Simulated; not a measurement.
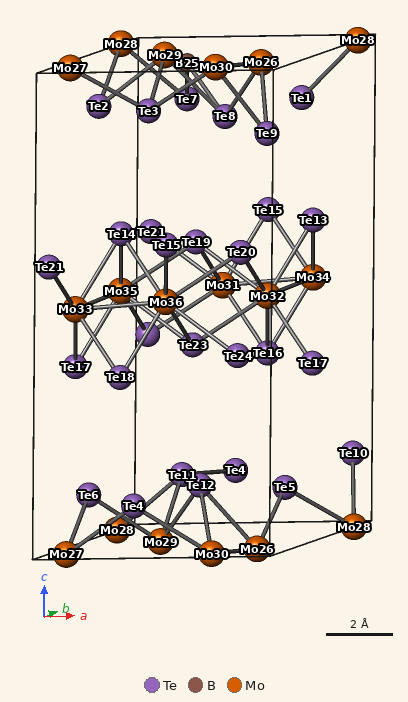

**Figure 1.** The input geometry (ball-and-stick view of the cell of the calculation, seen slightly off an axis; atoms are numbered from 1 in the order of the input). An atom can appear more than once, as a periodic image.

Single-point calculation, with input and output: Mo11BTe24 (charge −1) (part 1 of 2)

System: Mo11BTe24 (defect cell, 36 atoms in the cell, total charge −1).
Method: DFT PBE, scalar-relativistic, plane waves, PAW, spin-polarised.

The structure derives from a Materials Project entry. Figures and captions count atoms from 1; the log counts them from 0 in places.

Log:
```
Engine: dft, x86_64-unknown-linux-gnu
Pseudopotentials: kind: paw
Pseudopotential: Te, paw, valence charge 16, recommended cutoff 420 eV (normal), Te.paw
Pseudopotential: B, paw, valence charge 3, recommended cutoff 420 eV (normal), B.paw
Pseudopotential: Mo, paw, valence charge 14, recommended cutoff 420 eV (normal), Mo.paw
Functional definition: PBE
  parameter kappa = 0.804
  parameter beta = 0.06672455060314922
  exchange = pbe_x(kappa = kappa, mu = beta*pi^2/3)
  correlation = pbe_c(beta = beta)
Crystal: 36 atoms, lattice volume = 988.345 Å³
Basis set: ecut = 420 eV, 19287 PW (Γ), exchange–correlation on 100×128×200 points (8 copies of the dense FFT grid, shifted against one another)
Bands: 326, of which v1, the nominal top of the filled ones, is band 271 counted from 1 (270 counted from 0)
Symmetry: 1 space group operations
Space group: P1 (ITA 1), of the structure as read, at distance tolerance 1.0e-4 Å
Magnetic group: BNS 1.1 (UNI 1), of the structure as read, at distance tolerance 1.0e-4 Å
k-points: 2
Non-local potential: Te, projectors of the file, l = 0: 2, l = 1: 2, l = 2: 2, l = 3: 2
Non-local potential: B, projectors of the file, l = 0: 2, l = 1: 2, l = 2: 1
Non-local potential: Mo, projectors of the file, l = 0: 3, l = 1: 2, l = 2: 2, l = 3: 1
PAW form: soft (Blöchl's): semilocal exchange-correlation on the pseudo side does not see the compensation charge
PAW one-centre angular grid: Te, 590 points (default); XC on 64 Gauss nodes
PAW one-centre angular grid: B, 110 points (default); XC on 64 Gauss nodes
PAW one-centre angular grid: Mo, 590 points (default); XC on 64 Gauss nodes
Initial density: superposition of atomic densities (chi_scale 0.1, normalization cell)
Starting moments: Σ|m| = 0.8 μB on 4 of 36 sites
Initial wavefunctions: pseudopotential atomic-orbital guess
Functional: x = pbe(κ = 0.804, μ = 0.2195149727645171), c = pbe(β = 0.06672455060314922)
SCF iter   1: F=—  HF=-222191.014571 eV  |F-HF|=—  |Δ(HF+E_count)|=         —  Δρ=2.43e-2 (↑2.41e-2 ↓2.43e-2)  dr2=2.99e1  dr2_m=1.44e-2  M=0.175 μB ∫|m|=0.201 μB  β_m=0.30  ethr=3.10e-3  ⟨swp⟩=6.0  Hψ=4688  notcnv=0  defer=12
Mixer restart at iter 1: flushing history
preconditioner: auto → Kerker (q_TF=auto, 2.468 Å⁻¹)  [metal: Δε(μ)=0.003 eV  Ē_g=7.480 eV  σ=0.050 eV  W_gap=0.04  n_scr=248 (ndim 8)  ℏωp=17.3 eV  f_vac=0.063  D(μ)=21.91/eV (n_scr^D=136)]
spin=Collinear: Kerker preconditioning applied to the charge; magnetization (m = ρ↑ − ρ↓) channel mixes plain (no charge-response kernel on spin).
SCF iter   2: F=—  HF=-222188.572098 eV  |F-HF|=—  |Δ(HF+E_count)|=    2.44e0  Δρ=1.52e-2 (↑1.50e-2 ↓1.52e-2)  dr2=1.32e1  dr2_m=7.38e-3  M=0.187 μB ∫|m|=0.208 μB  β_m=0.49  ethr=3.10e-3  ⟨swp⟩=2.0  Hψ=1621  notcnv=0  defer=193
SCF iter   3: F=—  HF=-222187.811197 eV  |F-HF|=—  |Δ(HF+E_count)|=   7.61e-1  Δρ=6.65e-3 (↑6.55e-3 ↓6.65e-3)  dr2=5.61e0  dr2_m=1.12e-3  M=0.176 μB ∫|m|=0.191 μB  β_m=0.75  ethr=2.43e-3  ⟨swp⟩=2.0  Hψ=1663  notcnv=0  defer=193
SCF iter   4: F=—  HF=-222187.633880 eV  |F-HF|=—  |Δ(HF+E_count)|=   1.77e-1  Δρ=8.68e-3 (↑8.59e-3 ↓8.68e-3)  dr2=9.09e0  dr2_m=4.33e-4  M=0.006 μB ∫|m|=0.053 μB  β_m=0.55  ethr=1.04e-3  ⟨swp⟩=3.0  Hψ=2114  notcnv=0  defer=180
SCF iter   5: F=—  HF=-222186.940214 eV  |F-HF|=—  |Δ(HF+E_count)|=   6.94e-1  Δρ=1.65e-3 (↑1.65e-3 ↓1.65e-3)  dr2=4.45e-1  dr2_m=1.09e-4  M=0.161 μB ∫|m|=0.175 μB  β_m=0.68  ethr=1.04e-3  ⟨swp⟩=2.5  Hψ=1428  notcnv=0  defer=180
SCF iter   6: F=—  HF=-222186.965021 eV  |F-HF|=—  |Δ(HF+E_count)|=   2.48e-2  Δρ=1.23e-3 (↑1.23e-3 ↓1.17e-3)  dr2=2.14e-1  dr2_m=1.18e-4  M=0.168 μB ∫|m|=0.185 μB  β_m=0.82  ethr=8.21e-5  ⟨swp⟩=2.0  Hψ=1518  notcnv=0  defer=182
SCF iter   7: F=—  HF=-222186.978504 eV  |F-HF|=—  |Δ(HF+E_count)|=   1.35e-2  Δρ=8.61e-4 (↑8.61e-4 ↓8.34e-4)  dr2=1.12e-1  dr2_m=1.17e-4  M=0.242 μB ∫|m|=0.264 μB  β_m=0.83  ethr=3.96e-5  ⟨swp⟩=2.0  Hψ=1666  notcnv=0  defer=182
SCF iter   8: F=—  HF=-222186.972158 eV  |F-HF|=—  |Δ(HF+E_count)|=   6.35e-3  Δρ=7.49e-4 (↑7.49e-4 ↓6.95e-4)  dr2=6.31e-2  dr2_m=2.57e-4  M=0.314 μB ∫|m|=0.346 μB  β_m=0.71  ethr=2.07e-5  ⟨swp⟩=2.0  Hψ=1765  notcnv=0  defer=182
SCF iter   9: F=—  HF=-222186.970713 eV  |F-HF|=—  |Δ(HF+E_count)|=   1.45e-3  Δρ=3.68e-4 (↑2.99e-4 ↓3.68e-4)  dr2=8.85e-3  dr2_m=1.60e-4  M=0.339 μB ∫|m|=0.381 μB  β_m=0.78  ethr=1.16e-5  ⟨swp⟩=2.0  Hψ=1448  notcnv=0  defer=182
SCF iter  10: F=—  HF=-222186.976152 eV  |F-HF|=—  |Δ(HF+E_count)|=   5.44e-3  Δρ=3.42e-4 (↑3.42e-4 ↓2.19e-4)  dr2=7.35e-3  dr2_m=2.66e-4  M=0.399 μB ∫|m|=0.450 μB  β_m=0.87  ethr=1.63e-6  ⟨swp⟩=2.0  Hψ=1718  notcnv=0  defer=182
SCF iter  11: F=—  HF=-222186.977398 eV  |F-HF|=—  |Δ(HF+E_count)|=   1.25e-3  Δρ=3.02e-4 (↑3.02e-4 ↓2.63e-4)  dr2=7.64e-3  dr2_m=2.04e-4  M=0.441 μB ∫|m|=0.503 μB  β_m=0.77  ethr=1.36e-6  ⟨swp⟩=2.0  Hψ=1761  notcnv=0  defer=182
SCF iter  12: F=—  HF=-222186.977467 eV  |F-HF|=—  |Δ(HF+E_count)|=   6.86e-5  Δρ=1.56e-4 (↑1.56e-4 ↓1.08e-4)  dr2=8.65e-4  dr2_m=1.13e-4  M=0.489 μB ∫|m|=0.567 μB  β_m=0.88  ethr=1.36e-6  ⟨swp⟩=2.0  Hψ=1635  notcnv=0  defer=182
SCF iter  13: F=—  HF=-222186.977825 eV  |F-HF|=—  |Δ(HF+E_count)|=   3.58e-4  Δρ=1.27e-4 (↑1.27e-4 ↓9.36e-5)  dr2=7.41e-4  dr2_m=5.97e-5  M=0.512 μB ∫|m|=0.599 μB  β_m=0.94  ethr=1.60e-7  ⟨swp⟩=2.0  Hψ=2091  notcnv=0  defer=182
SCF iter  14: F=—  HF=-222186.977969 eV  |F-HF|=—  |Δ(HF+E_count)|=   1.45e-4  Δρ=1.46e-4 (↑1.46e-4 ↓9.04e-5)  dr2=1.70e-3  dr2_m=3.71e-5  M=0.535 μB ∫|m|=0.631 μB  β_m=0.78  ethr=1.37e-7  ⟨swp⟩=2.0  Hψ=1830  notcnv=0  defer=182
SCF iter  15: F=—  HF=-222186.977920 eV  |F-HF|=—  |Δ(HF+E_count)|=   4.95e-5  Δρ=5.26e-5 (↑3.70e-5 ↓5.26e-5)  dr2=5.31e-4  dr2_m=2.49e-6  M=0.550 μB ∫|m|=0.658 μB  β_m=0.73  ethr=1.37e-7  ⟨swp⟩=2.0  Hψ=2365  notcnv=0  defer=182
SCF iter  16: F=—  HF=-222186.977916 eV  |F-HF|=—  |Δ(HF+E_count)|=   3.83e-6  Δρ=4.64e-5 (↑4.64e-5 ↓2.08e-5)  dr2=2.77e-4  dr2_m=3.52e-6  M=0.550 μB ∫|m|=0.659 μB  β_m=0.83  ethr=9.80e-8  ⟨swp⟩=1.5  Hψ=1306  notcnv=0  defer=182
SCF iter  17: F=—  HF=-222186.977945 eV  |F-HF|=—  |Δ(HF+E_count)|=   2.94e-5  Δρ=3.60e-5 (↑2.92e-5 ↓3.60e-5)  dr2=1.22e-4  dr2_m=6.45e-7  M=0.546 μB ∫|m|=0.658 μB  β_m=0.67  ethr=5.12e-8  ⟨swp⟩=2.0  Hψ=1343  notcnv=0  defer=182
SCF iter  18: F=—  HF=-222186.977941 eV  |F-HF|=—  |Δ(HF+E_count)|=   4.30e-6  Δρ=1.54e-5 (↑1.54e-5 ↓1.06e-5)  dr2=1.15e-5  dr2_m=5.60e-7  M=0.543 μB ∫|m|=0.656 μB  β_m=0.70  ethr=2.25e-8  ⟨swp⟩=2.0  Hψ=1635  notcnv=0  defer=182
SCF iter  19: F=—  HF=-222186.977944 eV  |F-HF|=—  |Δ(HF+E_count)|=   3.12e-6  Δρ=9.89e-6 (↑9.89e-6 ↓8.91e-6)  dr2=5.45e-6  dr2_m=3.36e-7  M=0.542 μB ∫|m|=0.655 μB  β_m=0.75  ethr=2.12e-9  ⟨swp⟩=2.0  Hψ=1777  notcnv=0  defer=182
SCF iter  20: F=—  HF=-222186.977945 eV  |F-HF|=—  |Δ(HF+E_count)|=   7.09e-7  Δρ=7.40e-6 (↑7.40e-6 ↓7.33e-6)  dr2=4.20e-6  dr2_m=1.66e-7  M=0.542 μB ∫|m|=0.656 μB  β_m=0.68  ethr=1.01e-9  ⟨swp⟩=2.0  Hψ=1689  notcnv=0  defer=182
SCF iter  21: F=—  HF=-222186.977945 eV  |F-HF|=—  |Δ(HF+E_count)|=   4.09e-7  Δρ=8.64e-6 (↑8.64e-6 ↓7.30e-6)  dr2=6.52e-6  dr2_m=1.10e-7  M=0.541 μB ∫|m|=0.655 μB  β_m=0.54  ethr=7.75e-10  ⟨swp⟩=2.0  Hψ=2079  notcnv=0  defer=182
SCF iter  22: F=—  HF=-222186.977945 eV  |F-HF|=—  |Δ(HF+E_count)|=   1.15e-7  Δρ=5.16e-6 (↑5.16e-6 ↓3.76e-6)  dr2=2.10e-6  dr2_m=5.02e-8  M=0.540 μB ∫|m|=0.655 μB  β_m=0.60  ethr=7.75e-10  ⟨swp⟩=1.2  Hψ=1305  notcnv=0  defer=182
SCF iter  23: F=—  HF=-222186.977945 eV  |F-HF|=—  |Δ(HF+E_count)|=   1.51e-9  Δρ=2.05e-6 (↑2.05e-6 ↓1.56e-6)  dr2=2.18e-7  dr2_m=1.29e-8  M=0.540 μB ∫|m|=0.655 μB  β_m=0.61  ethr=3.88e-10  ⟨swp⟩=1.8  Hψ=1322  notcnv=0  defer=182
SCF iter  24: F=—  HF=-222186.977945 eV  |F-HF|=—  |Δ(HF+E_count)|=   2.43e-8  Δρ=7.20e-7 (↑7.20e-7 ↓6.86e-7)  dr2=5.98e-8  dr2_m=2.18e-9  M=0.539 μB ∫|m|=0.654 μB  β_m=0.63  ethr=4.02e-11  ⟨swp⟩=2.0  Hψ=1788  notcnv=0  defer=182
SCF iter  25: F=—  HF=-222186.977945 eV  |F-HF|=—  |Δ(HF+E_count)|=   6.49e-9  Δρ=5.80e-7 (↑5.80e-7 ↓5.17e-7)  dr2=5.12e-8  dr2_m=5.85e-10  M=0.539 μB ∫|m|=0.654 μB  β_m=0.56  ethr=1.10e-11  ⟨swp⟩=10.5  Hψ=6765  notcnv=0
SCF iter  26: F=-222186.977945 eV  HF=-222186.977945 eV  |F-HF|=1.78e-8  |Δ(HF+E_count)|=  5.82e-10  Δρ=3.56e-7 (↑3.56e-7 ↓2.82e-7)  dr2=2.01e-8  dr2_m=2.38e-10  M=0.539 μB ∫|m|=0.654 μB  ethr=9.45e-12  ⟨swp⟩=2.0  Hψ=2380  notcnv=0
SCF 1 converged in 26 iterations: F = -222186.977945 eV  dr2 = 2.01e-8
  greatest PAW one-centre occupation: 0.998 electrons in one spin orbital (limit 2), on the Mo atom at site 28 (counted from 0), in its partial waves of l = 0
```

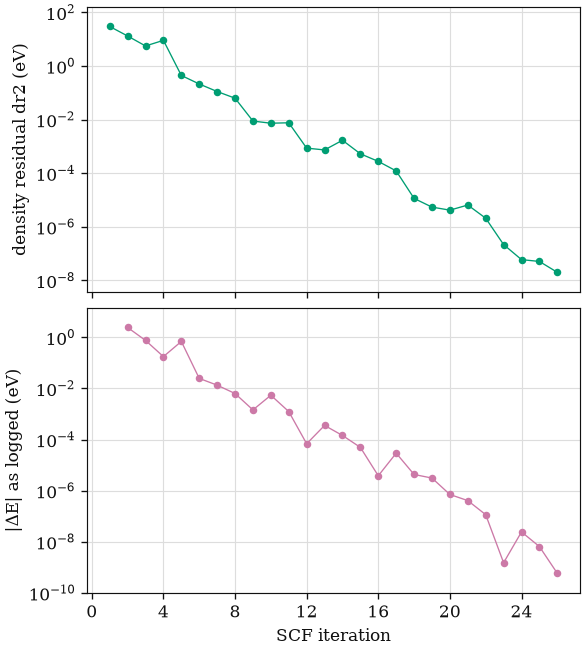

**Figure 2.** Convergence of the self-consistent field: density residual dr2 and size of the energy change against the SCF iteration. The residual comes down, with one marked jump up, by a factor of about 2.5, at step 14.

```
SCF converged after 26 iterations
Magnetization: 0.5392 μB (271.2696 up, 270.7304 down)
Absolute magnetization: 0.6597 μB (∫|ρ↑−ρ↓|, with the PAW one-centre terms)
Spin contamination: 0.0742 ħ² per cell (⟨S²⟩ above its minimum at these occupations)
Per-site moments (μB) at R_I (Å): [(0.04335898946178266, 1.1007329992701795), (-0.0010250315595512868, 1.1129374490177966), (0.004967142646204924, 1.1591028629540994), (0.024420337996008252, 1.1540051363845945), (0.006776858092827742, 1.139862863990774), (0.0018535956053482717, 1.1522698867046863), (0.008481229086949397, 0.9241849801650531), (0.00441020286015658, 0.977238817795942), (0.008701077626573663, 1.1161150033515368), (-0.0018114366934769495, 1.1018716493351532), (0.0010621952958488354, 0.9420285484078121), (0.010379218724151443, 1.1117716044522294), (0.0008834559239129162, 1.1138074020786475), (0.00020432050405559763, 1.1152255303365204), (0.00037279121918933305, 1.117196365220444), (0.0004047515448149368, 1.1141322139973802), (0.0006280982607682126, 1.1145056221354017), (5.183127917133019e-5, 1.1168735625637896), (0.0007652161527133918, 1.1676328884786442), (-0.0005237503221560469, 1.1701528194922282), (0.0006491396139932197, 1.1679135534344203), (-0.0003642492295956605, 1.1714722096687313), (0.0006923939593520425, 1.1665413683613586), (0.0012264241165403295, 1.1709275104039112), (0.00914800900895, 0.8725766746066118), (0.005303185701995989, 1.101510772821421), (-0.005171188804558334, 1.1133065404601665), (0.1259364183199208, 0.9546237898460486), (0.027435253645761184, 0.8725766746066118), (0.0192897639387316, 1.1007329992701795), (0.0018332261473085478, 1.1141322139973802), (-0.0007712099132876865, 1.1145056221354017), (0.0026654731584973054, 1.1168735625637896), (0.0015614850932762908, 1.117196365220444), (0.0020521825195415136, 1.1138074020786475), (-0.0007904058512399199, 1.1152255303365204)]
Free energy (F): -222186.977945 eV
Harris-Foulkes:  -222186.977945 eV  (|F-HF|=1.78e-8)
Internal energy: -222186.948321 eV  (E = F + TS)
E sigma→0 (E₀):  -222186.963133 eV
Entropy (-TS):   -0.029624 eV (-0.823 meV/atom)
Fermi energy:    11.037517 eV
--- Per-component energies (eV) ---
  E_band       = -7647.375281
  E_kinetic    = 9250.328059
  E_local      = -52101.205218  (includes V_loc(G=0)·N_el)
  E_nonlocal   = -5850.717398
  E_hartree    = 28419.793458
  E_xc         = -5042.189160
  E_vxc        = -5068.396551  (∫ρ·V_xc dr)
  E_paw        = -147197.913448  (= ΣΔE_a)
  E_vpaw       = -10716.963845  (= ΣTr[D̂ρ^β])
  E_aug_tail   = -0.003894  (compensation charges beyond the density's cutoff)
  E_ewald      = -49665.040722
  E_smearing   = -0.029624  (= −TS)
  E_closure    = -0.000000  (closes the sum)
  E_deformation_potential = -16.253388  (in the stress; not in F)
  Σ components = -222186.977945   (vs F -222186.977945, Δ=0.00e0)
--- Forces (eV/Å), atoms counted from 1 ---
  atom   1  Te     0.12687333     0.13844523    -0.10159774
  atom   2  Te     0.04277587    -0.03750483    -0.01811423
  atom   3  Te     0.03265263    -0.00363247    -0.00627201
  atom   4  Te    -0.01544638     0.03476038    -0.02781463
  atom   5  Te     0.02274661    -0.02593077     0.03160532
  atom   6  Te     0.01531527    -0.00734076    -0.01975364
  atom   7  Te     0.11552692     0.06655503     0.08889270
  atom   8  Te     0.01586569     0.04121620    -0.01107428
  atom   9  Te     0.02363820    -0.04790989     0.06309509
  atom  10  Te    -0.03042839    -0.00163289    -0.02232311
  atom  11  Te     0.09115582     0.01447405    -0.08845999
  atom  12  Te    -0.15066796    -0.01040743    -0.02164343
  atom  13  Te     0.01936660    -0.01413186     0.02646325
  atom  14  Te     0.03870194    -0.01857642    -0.01184093
  atom  15  Te     0.04561149     0.00289190     0.00824165
  atom  16  Te    -0.03407132     0.00474379    -0.01771044
  atom  17  Te    -0.05608247     0.01568633     0.00602563
  atom  18  Te    -0.02530084     0.02649275     0.00552826
  atom  19  Te    -0.00620802     0.00599421     0.04600856
  atom  20  Te    -0.03190986     0.00126972     0.00336651
  atom  21  Te    -0.02256510     0.05207779     0.04813877
  atom  22  Te     0.02493225    -0.02355156    -0.02670202
  atom  23  Te     0.04105780    -0.03099264    -0.02802503
  atom  24  Te     0.02772612     0.00091605    -0.02050491
  atom  25  B      0.04815078    -0.16639846     0.01041845
  atom  26  Mo    -0.08142995     0.04204976     0.04745621
  atom  27  Mo    -0.03518139    -0.00016364    -0.01383721
  atom  28  Mo    -0.09749223     0.12739134     0.01059163
  atom  29  Mo    -0.12104763    -0.06190462     0.10729256
  atom  30  Mo    -0.00113166    -0.10314799    -0.01873994
  atom  31  Mo    -0.02295792    -0.01667949     0.04994738
  atom  32  Mo     0.02027346    -0.11471930     0.06726280
  atom  33  Mo     0.04668462    -0.07536247     0.04571743
  atom  34  Mo     0.00357916     0.01385517    -0.07853453
  atom  35  Mo    -0.02833410     0.04563442    -0.07136794
  atom  36  Mo    -0.04236230     0.12553023    -0.06172265
  max |Σ_I F_I| component: 1.71e-5 eV/Å
--- Band table (eV) ---
  k-point 0 ↑: bands = ["-50.3590", "-50.3411", "-50.3371", "-50.3085", "-50.3060", "-50.2942", "-50.1985", "-50.1186", "-49.9990", "-49.9606", ... 116 levels left out ..., "-25.6834", "-25.6723", "-25.6346", "-25.6015", "-25.5889", "-24.6192", "-24.6156", "-24.6143", "-24.6098", "-24.5923", "-24.5250", "-24.4653", "-24.4223", "-24.4182", "-24.3874", "-24.3841", "-24.3590", "-24.3513", "-24.3226", "-24.3085", "-24.3062", "-24.2788", "-24.2676", "-24.2648", "-24.2631", "-24.2220", "-24.1876", "-24.1854", "-24.1836",
      "-24.1642", "-24.1494", "-24.1316", "-24.0941", "-24.0693", "-24.0144", "-23.9988", "-23.9773", "-23.8223", "-2.2757", "-2.0390", "-1.3630", "-1.0914", "-1.0652", "-0.8805", "-0.7220", "-0.6941", "-0.4944", "-0.4526", "-0.3494", "-0.3392", "-0.3134", "-0.2236", "-0.2122", "-0.1893", "-0.1323", "-0.0495", "0.0189", "0.1618", "0.2537", "0.2660", "0.3948", "0.5053", "3.6703", "5.1364", "5.2486", "5.4252", "5.6335", "5.6598", "5.6745",
      "5.8107", "5.9592", "6.0204", "6.1188", "6.1359", "6.1668", "6.2544", "6.3398", "6.3579", "6.4321", "6.4563", "6.6482", "6.6756", "6.6993", "6.7663", "6.8293", "6.8508", "6.9378", "7.0634", "7.1224", "7.1746", "7.2878", "7.3176", "7.4079", "7.5592", "7.6262", "7.6703", "7.7479", "7.7540", "7.7959", "7.8488", "7.8596", "7.9272", "8.1137", "8.2176", "8.2583", "8.3219", "8.3593", "8.3938", "8.4627",
      "8.5188", "8.5476", "8.6093", "8.7980", "8.8635", "8.9733", "8.9812", "8.9887", "9.0007", "9.0840", "9.1114", "9.1563", "9.2412", "9.2566", "9.3805", "9.3986", "9.4065", "9.4583", "9.4743", "9.5050", "9.5312", "9.6072", "9.7092", "9.7333", "9.7899", "9.8365", "9.9505", "10.0424", "10.1380", "10.1663", "10.2730", "10.3830", "10.4499", "10.6068", "10.7640", "11.0467", "11.2297", "11.2652", "11.3053", "11.4168",
      "11.4763", "11.5599", "11.7231", "11.7343", "11.8308", "12.0395", "12.0577", "12.1548", "12.1848", "12.2799", "12.2833", "12.3323", "12.4606", "12.4735", "12.5239", "12.6114", "12.7228", "12.7930", "12.8392", "12.8862", "12.9207", "12.9578", "12.9884", "13.0431", "13.1010", "13.2407", "13.3419", "13.4612", "13.5435", "13.6230", "13.6699", "13.7419", "13.7916", "13.8313", "13.8460", "13.9702", "13.9865", "14.0679", "14.1178", "14.1850",
      "14.2170", "14.4077", "15.1168", "15.2179", "15.3014", "15.4826", "15.7056", "15.7302", "15.9339", "16.0541", "16.0981"]
```

Time and hardware: the run behind this (36 atoms in its input) took 77 s of wall time on 8 threads of Intel Xeon Platinum 8375C (Ice Lake), with a peak memory of 4.9 GiB. The command was `dft run input.yaml --threads 8 --pin off --max-ram 16384MiB --backend cpu --events-out ev --progress --plain --runs-dir out`. The host was shared, and the program was a development build.
